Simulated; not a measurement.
# Magnetic order in a calculation of K₂MnF₆

K₂MnF₆ in the cubic space group Fm3̄m. Collinear spins, PBEsol+U. Arrows show the moments; their direction in space is only a way to draw them. Other atoms are drawn small. Thin lines mark a cell that repeats in the calculation.

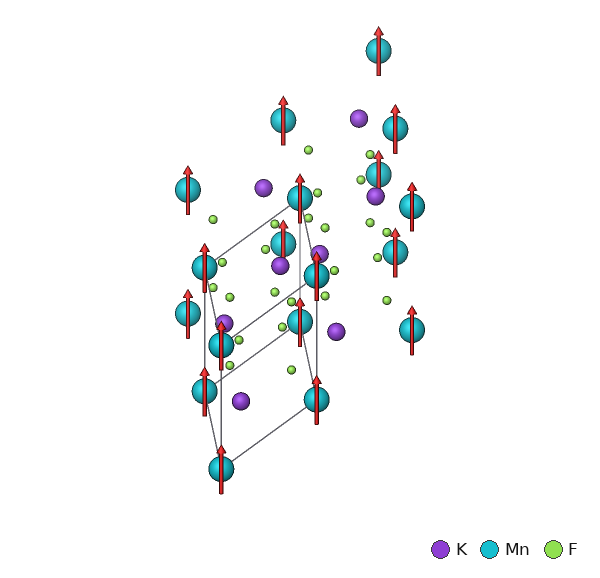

The Mn atoms carry 2.53 μB each, as the program attributes them to the atoms. The cell that ran holds one such atom, so the moments of all Mn atoms are parallel by construction. One run doesn't tell whether another order has a lower energy.

The run (SCF, PBEsol+U, spin-polarised, K2MnF6, 9 atoms, k-mesh 6×6×6, cutoff 420 eV) took 3.6 s on 8 threads of Arm Neoverse V2, shared host.
